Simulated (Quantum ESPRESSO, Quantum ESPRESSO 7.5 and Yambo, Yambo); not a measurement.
# Converging GW for BN (Fmm2) in Yambo

Wanted: a converged G0W0 gap of BN (Fmm2), or an estimate of the limit.

Calculated with Quantum ESPRESSO 7.5 and Yambo 5.3.0; LDA and many-body steps on it, plane waves.

## 1. Set-up

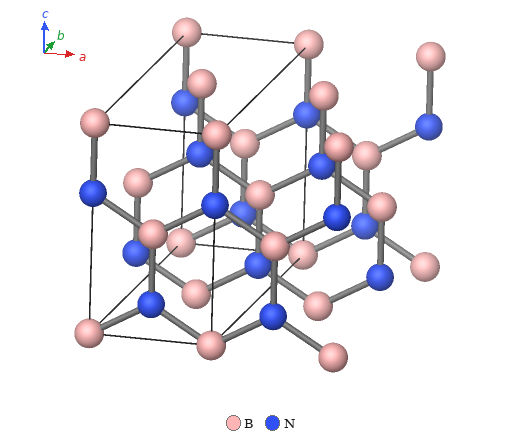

The starting structure, seen slightly off an axis (boron pink, nitrogen blue). 2×1×1 cells are drawn. This picture shows the conventional cell, with its axes. Some periodic images of atoms are drawn too.

The cell and positions are those that the Materials Project relaxed with its own functionals (PBE, PBE+U or r2SCAN), kept fixed. This is not the form that BN usually takes at ambient conditions.

## 2. Empty states on the mesh, 6×6×6 mesh, 227 bands

This step: Quantum ESPRESSO 7.5; DFT, LDA, plane waves, norm-conserving pseudopotentials.

The sums over transitions need many empty states on a uniform mesh; this step solves for them.

pw.in

```
&control
  calculation = 'nscf'
  prefix = 'x'
  outdir = 'o'
  pseudo_dir = 'pseudo'
/
&system
  ibrav = 0
  nat = 2
  ntyp = 2
  ecutwfc = 72.0
  nbnd = 227
  force_symmorphic = .true.
/
&electrons
  conv_thr = 1e-9
  electron_maxstep = 80
  diago_full_acc = .true.
  diago_thr_init = 5e-6
/
ATOMIC_SPECIES
  B 10.81 B.upf
  N 14.007 N.upf
CELL_PARAMETERS angstrom
  0.0000000000 3.4953158300 2.1660912400
  1.2516321000 -0.0000000000 2.1660912400
  1.2516321000 3.4953158300 0.0000000000
ATOMIC_POSITIONS crystal
  B 0.0000486500 0.0000486500 0.9999513500
  N 0.6666666667 0.6666666667 0.3333333333
K_POINTS automatic
  6 6 6 0 0 0
```

Started as:

```
OMP_NUM_THREADS=1 mpirun -n 4 pw.x -nk 4 -in pw.in > pw.out
```

What it wrote:

```text
Program PWSCF v.7.5 starts

     This program is part of the open-source Quantum ESPRESSO suite
     for quantum simulation of materials; please cite
         "P. Giannozzi et al., J. Phys.:Condens. Matter 21 395502 (2009);
         "P. Giannozzi et al., J. Phys.:Condens. Matter 29 465901 (2017);
         "P. Giannozzi et al., J. Chem. Phys. 152 154105 (2020);
     in publications or presentations arising from this work. More details at

     Atomic positions and unit cell read from directory:
     o/x.save/

     Message from routine setup:
[...]
k = 0.5476 0.1961-0.3164 (  1326 PWs)   bands (ev):

[...]
131.3657 132.3408 134.7508 135.1669 136.8007 138.2658 140.7829 141.3622
     [... 17 further rows ...]
   284.1679 285.0823 285.6713 286.2775 286.8013 287.4573 287.9617 289.4757
   290.9053 291.9826 292.2770

          k =-0.8213-0.2941 0.4746 (  1316 PWs)   bands (ev):

     [... further k-points ...]

     highest occupied, lowest unoccupied level (ev):     4.0346    7.7149

     XML data file, pseudopotentials, collected wavefunctions

=------------------------------------------------------------------------------=
   JOB DONE.
=------------------------------------------------------------------------------=
```

Run time: 46 s. Hardware: 4 MPI ranks of Arm Neoverse V1, shared host; peak memory 0.3 GiB; 3.1 min of CPU time.

This step gave:

```
gap                                                           : 3.680 eV
k of the valence top                                          : -0.5, 0.3333, -0.1667
k of the conduction bottom                                    : 0, -0.5, -0.5
least direct gap                                              : 4.442 eV
k points computed                                             : 46
lowest point of the top converged band, above the valence top : 281.6864 eV
```

On this mesh the gap is 3.680 eV.

The density comes from a self-consistent run that is not shown.

## 3. Conversion and set-up

This step: Yambo 5.3.0; conversion and set-up on LDA, plane waves, norm-conserving pseudopotentials.

The states are converted to the many-body program's format and the q mesh is built.

Started as:

```
(cd o/x.save; p2y > p2y.log; mv SAVE ../..); yambo > setup.log
```

What it wrote:

```text
 Yambo, version 5.3.0

 [02] CORE Variables Setup
 =========================

  [02.01] Unit cells
  ==================

  Cell kind             :  Unknown
  Atoms in the cell     :  B  N
  number of B  atoms    :  1
  number of N  atoms    :  1

  List of atomic masses
  Mass of B     :  10.81000
  Mass of N     :  14.00700

  List of atomic coordinates    : [cc]
  B1       :   2.36524      6.60519     0.398280E-3  order 1
  N1       :  2.365242  6.605190  5.457759  order 2

  Alat factors          :  6.605190  4.093319  6.605190 [a.u.]
[...]
Q [ 1]         [rlu]:  0.000000  0.000000  0.000000
 Q [ 2]         [rlu]: -0.82778E-16 -0.27266E-16  0.16667
 Q [ 3]         [rlu]: -0.12939E-15 -0.46124E-16  0.33333
[...]
Q [ 8]         [rlu]:  0.11082E-15  0.16667     -0.33333
 Q [ 9]         [rlu]:  0.73880E-16  0.16667     -0.16667
 Q [10]         [rlu]: -0.11772E-15  0.33333      0.33333
     [... 34 further rows ...]
 Q [45]         [rlu]:  0.500000  0.333333 -0.166667
 Q [46]         [rlu]: -0.50000     -0.50000     -0.21554E-16

  [03.01] X indexes
  =================

   [03.01.01] Sigma indexes
   ========================

 [06] Game Over & Game summary
```

Hardware: 1 MPI rank.

## 4. 31 bands, 122.5 eV

G0W0 replaces the xc potential by the self-energy, built once from these orbitals. Only a window of levels is corrected, while the sums run over the empty bands that the input names.

This step: G0W0 on LDA, plane waves, norm-conserving pseudopotentials.

gw1.in

```
HF_and_locXC
gw0
dyson
ppa
em1d
rim_cut
RandQpts= 1000000
RandGvec= 1 RL
EXXRLvcs= 72 Ry
VXCRLvcs= 288 Ry
Chimod= "HARTREE"
% BndsRnXp
 1 | 31 |
%
NGsBlkXp= 9 Ry
% LongDrXp
 1 | 1 | 1 |
%
% GbndRnge
 1 | 31 |
%
DysSolver= "n"
ExtendOut
PPAPntXp= 27.21138 eV
% QPkrange
 45 | 45 | 3 | 6 |
 13 | 13 | 3 | 6 |
 10 | 10 | 3 | 6 |
 1 | 1 | 3 | 6 |
%
```

Started as:

```
OMP_NUM_THREADS=1 mpirun -n 4 yambo -F gw1.in -J gw1 -C gw1 > gw1.log
```

What it wrote:

```text
 Yambo, version 5.3.0

 [02] CORE Variables Setup
 =========================

  [... cell, symmetries and grids as in the set-up ...]

  [02.05] Energies & Occupations
  ==============================

  [X] === General ===
  [X] Electronic Temperature                        :  0.000000  0.000000 [eV K]
  [X] Bosonic    Temperature                        :  0.000000  0.000000 [eV K]
  [X] Finite Temperature mode                       : no
  [X] El. density                                   :  0.42210E+24 [cm-3]
  [X] Fermi Level                                   :  4.034550 [eV]

  [X] === Gaps and Widths ===
  [X] Conduction Band Min                           :  3.680383 [eV]
  [X] Valence Band Max                              :  0.000000 [eV]
  [X] Filled Bands                                  :   4
  [X] Empty Bands                                   :    5  227
  [X] Direct Gap                                    :  4.442459 [eV]
  [X] Direct Gap localized at k                     :  10
  [X] Indirect Gap                                  :  3.680383 [eV]
  [X] Indirect Gap between kpts                     :   45   13
  [X] Last valence band width                       :  4.042802 [eV]
  [X] 1st conduction band width                     :  5.561481 [eV]

 [03] Transferred momenta grid and indexing
 ==========================================

 IBZ Q-points                                      :   46
 BZ  Q-points                                      :  216

 K/Q-points units:
 rlu = crystal or reduced units; cc = cartesian coordinates; iku = interal k-units

 Q [ 1]         [rlu]:  0.000000  0.000000  0.000000
 Q [ 2]         [rlu]: -0.82778E-16 -0.27266E-16  0.16667
 Q [ 3]         [rlu]: -0.12939E-15 -0.46124E-16  0.33333
 Q [ 4]         [rlu]:  0.66247E-16  0.10736E-16 -0.50000
 Q [ 5]         [rlu]: -0.51873E-16  0.16667      0.16667
 Q [ 6]         [rlu]: -0.11600E-15  0.16667      0.33333
 Q [ 7]         [rlu]:  0.75432E-16  0.16667     -0.50000
 Q [ 8]         [rlu]:  0.11082E-15  0.16667     -0.33333
 Q [ 9]         [rlu]:  0.73880E-16  0.16667     -0.16667
 Q [10]         [rlu]: -0.11772E-15  0.33333      0.33333
     [... 34 further rows ...]
 Q [45]         [rlu]:  0.500000  0.333333 -0.166667
 Q [46]         [rlu]: -0.50000     -0.50000     -0.21554E-16

 [04] Coloumb potential Random Integration (RIM)
 ===============================================

  [04.01] RIM initialization
  ==========================

  * Diagonal components only detected *

  8 x (sBL volume)        :  0.071831 [a.u.]
  sBZ random points       :  1000000
  Points outside the sBZ  :   7991667
  RL volume               :  1.939426 [a.u.]
  Integrated volume       :  1.941448 [a.u.]

  [04.02] RIM integrals
  =====================

  Gamma point sphere radius             :  0.075403 [a.u.]
  Points outside the sphere             :   799626
  [Int_sBZ(q=0) 1/q^2]*(Vol_sBZ)^(-1/3) =:  7.572149
                                 should be <:  7.795600

  Summary of Coulomb integrals for non-metallic bands |Q|[au] RIM/Bare

  Q [1] 0.100000E-4 0.971336 * Q [14] 0.158542 0.868248
  Q [19] 0.255831 1.116805 * Q [2] 0.267679 1.099636
  Q [9] 0.300973 1.053053 * Q [32] 0.317083 0.967442
  Q [15] 0.349174 1.022031 * Q [31] 0.407420 1.006907
  Q [5] 0.442744 1.040188 * Q [23] 0.450056 1.035930
  Q [20] 0.470274 1.029907 * Q [33] 0.471661 1.000445
[...]
Q [28] 0.830414 1.009136 * Q [10] 0.885489 1.010488
  Q [45] 0.886040 1.010185 * Q [24] 0.899570 1.009800
  Q [39] 0.900113 1.009487 * Q [13] 0.902920 1.006272

 [05] Dipoles
 ============

  [05.01] Setup: observables and procedures
  =========================================

 [06] Dynamic Dielectric Matrix (PPA)
 ====================================

 [WR./gw1//ndb.pp]---------------------------------------------------------------
  Brillouin Zone Q/K grids (IBZ/BZ)                :   46  216   46  216
  RL vectors                                       :  1979 [WF]
  Coulomb cutoff potential                         : none
  Electronic Temperature                           :  0.000000 [K]
  Bosonic    Temperature                           :  0.000000 [K]
  PPA    diel. fun.  energies                      : Slater exchange(X)+Perdew & Wang(C)
  wavefunctions                                    : Slater exchange(X)+Perdew & Wang(C)
  Global Gauge                                     : length
  X matrix size                                    :   63
  X band range                                     :   1  31
  X e/h energy range                               : -1.000000 -1.000000 [eV]
  X Time ordering                                  : R
  X Hxc Kernel                                     : HARTREE
  X Drude frequency                                :  0.000000  0.000000
  X poles                                          :  100.0000 [o/o]
  RL vectors in the sum                            :  1979
  [r,Vnl] included                                 : yes
  Field direction                                  :  0.577350E-5  0.577350E-5  0.577350E-5
  BZ energy Double Grid                            : no
  BZ energy DbGd points                            : 0
  BZ Q point size factor                           : -1.000000
  X Optical Averaged directions                    : none

 [07] Local Exchange-Correlation + Non-Local Fock
 ================================================

 [VXC] Plane waves :  10505
 [EXS] Plane waves :  1309

 QP @ state[ 1 ] K range:  1  1
 QP @ state[ 1 ] b range:   3   6
 QP @ state[ 2 ] K range:  10  10
 QP @ state[ 2 ] b range:   3   6
 QP @ state[ 3 ] K range:  13  13
 QP @ state[ 3 ] b range:   3   6
 QP @ state[ 4 ] K range:   45   45
 QP @ state[ 4 ] b range:   3   6

 [xc] Functional : Slater exchange(X)+Perdew & Wang(C)
 [xc] LIBXC used to calculate xc functional
  PP Number of Atomic Species                      :  2
  NLCC RL compoments                               :  10505
  PP Number of Atomic Species                      :  2
  NLCC RL compoments                               :  10505

 [xc] E_xc :  -3.636132 [Ha]
      E_xc :  -7.272263 [Ry]

  Local XC kind (lXC) : Slater exchange(X)+Perdew & Wang(C)
  Non-Local XC kind (nlXC) : Hartree-Fock

  Corrections @ K [1] :  [eV]
 <3|nlXC|3> = -22.62063  0.75123E-17 <3|lXC|3> = -18.18891  0.000000
 <4|nlXC|4> = -22.65896  0.22292E-16 <4|lXC|4> = -18.20675  0.18882E-15
 <5|nlXC|5> = -4.060882 -0.25491E-17 <5|lXC|5> = -8.586310  0.000000
 <6|nlXC|6> = -7.387177 -0.41905E-18 <6|lXC|6> = -14.33156 -0.18882E-15

  Corrections @ K [10] :  [eV]
 <3|nlXC|3> = -22.63124  0.68589E-17 <3|lXC|3> = -15.99922 -0.47204E-16
 <4|nlXC|4> = -19.47780 -0.15530E-16 <4|lXC|4> = -16.22678 -0.56645E-15
[...]
Corrections @ K [13] :  [eV]
[...]
Corrections @ K [45] :  [eV]
[...]
<4|nlXC|4> = -19.69606 -0.18576E-16 <4|lXC|4> = -16.53119 -0.18882E-15
 <5|nlXC|5> = -5.813975 -0.50474E-17 <5|lXC|5> = -11.38521  0.000000
 <6|nlXC|6> = -4.814170  0.11514E-18 <6|lXC|6> = -11.26791 -0.47204E-16

 [08] Dyson equation: Newton solver
 ==================================

  [08.01] G0W0 (W PPA)
  ====================

  [  GW  ] Bands range     :   1  31
  [GW/PPA] G damping       :  0.100000 [eV]

  QP @ state[ 1 ] K range:  1  1
  QP @ state[ 1 ] b range:   3   6
  QP @ state[ 2 ] K range:  10  10
  QP @ state[ 2 ] b range:   3   6
  QP @ state[ 3 ] K range:  13  13
  QP @ state[ 3 ] b range:   3   6
  QP @ state[ 4 ] K range:   45   45
  QP @ state[ 4 ] b range:   3   6

   Sc/G bands                                       :   1  31
   Sc/G damping                                     :  0.100000 ev
   Sc bands terminator                              : no
   Sx RL components                                 :  1309

   QP @ state[ 1 ] K range                          :  1  1
   QP @ state[ 1 ] b range                          :   3   6
   QP @ state[ 2 ] K range                          :  10  10
   QP @ state[ 2 ] b range                          :   3   6
   QP @ state[ 3 ] K range                          :  13  13
   QP @ state[ 3 ] b range                          :   3   6
   QP @ state[ 4 ] K range                          :   45   45
   QP @ state[ 4 ] b range                          :   3   6
   GF energies kind                                 : Slater exchange(X)+Perdew & Wang(C)
   GF WF`s kind                                     : Slater exchange(X)+Perdew & Wang(C)
   Xs energies kind                                 : Slater exchange(X)+Perdew & Wang(C)
   Xs WF`s kind                                     : Slater exchange(X)+Perdew & Wang(C)

 [11] Game Over & Game summary
```

This step gave:

* G0W0 gap on the mesh: 5.279 eV
* starting gap on the mesh: 3.680 eV
* k of the valence top: -0.5, 0.3333, -0.1667
* k of the conduction bottom: 0, -0.5, -0.5
* least direct G0W0 gap on the computed points: 6.173 eV
* Z at the valence top: 0.8133
* Z at the conduction bottom: 0.8436

The gap on the mesh goes from 3.68 eV to 5.28 eV, a correction of +1.60 eV.

(Continued in part 2 of 2.)

[Paths, hosts, dates, memory and timing lines, banners, echoed tables and standing remarks are left out of the program output.]

[Logs are printed without paths, hosts, clocks, repeated set-up lines and the standing remarks that a program may print on its own settings, such as how far it seeks lower states.]

[Runs of the session that timed out or met a known fault of the program may be left out.]

[Hosts, paths, dates, database ids (printed as entryN), source tags and the programs' standing remarks are cut or masked in the printed files.]
